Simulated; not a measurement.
# Zn_K in KI: formation energy and charge states

Zn on a K site (Zn_K) in KI (Fm3̄m), in a supercell of 54 atoms. The energies are r²SCAN results of an electronic-structure code, at geometries from PBEsol. Formation energies are given with chemical potentials of the pure elements. For K that is the K-rich limit. Other conditions shift all charge states alike, by an amount that depends on the compounds of Zn too. The solid line is the lowest formation energy, dotted lines continue each charge state, and the slope is the charge.

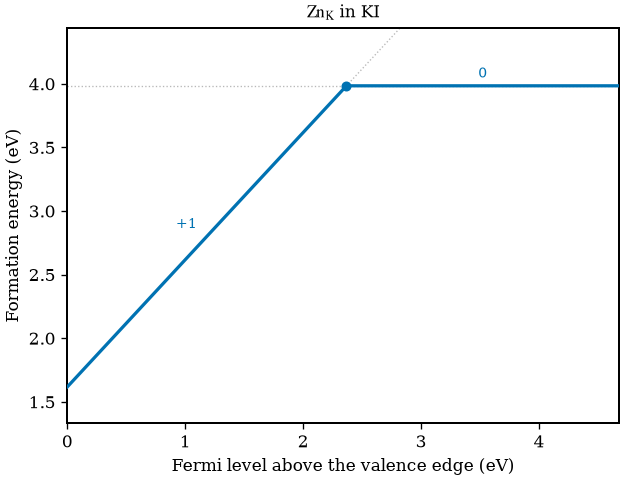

As the Fermi level rises through the gap, the lowest state goes +1 → 0. The transition level is ε(+1/0) = 2.37 eV above the valence edge.

Charge states from +1 to 0 were run. Charged states carry corrections for the periodic images and the potential's zero, of up to 0.22 eV. The gap is 4.68 eV in r²SCAN, as a rule still less than the measured one. Zn is taken from the pure element. If one of its compounds is more stable under these conditions, the defect costs more, by the same amount in every charge state.

Unless a measurement is named, the values are calculated.

Wall times in the study that this comes from, which may hold more runs than are used here, all on 4 threads of Arm Neoverse V2, shared host:

| run | level | formula | atoms | charge | k-mesh | cutoff | wall time |
| --- | --- | --- | --- | --- | --- | --- | --- |
| SCF | r2SCAN, spin-polarised | K26ZnI27 | 54 | 0 | 1×1×1 | 500 eV | 5.9 min |
| SCF | r2SCAN | K26ZnI27 | 54 | +1 | 1×1×1 | 500 eV | 2.3 min |
| SCF and bands | r2SCAN | KI | 2 | 0 | 3×3×3 | 500 eV | 1.9 s |
| place-levels (post-processing) | r2SCAN | K26ZnI27 | 54 | 0 | – | – | 0.11 s |

Each time is that of one step. Some steps read the files of earlier runs, which need not all be listed here.
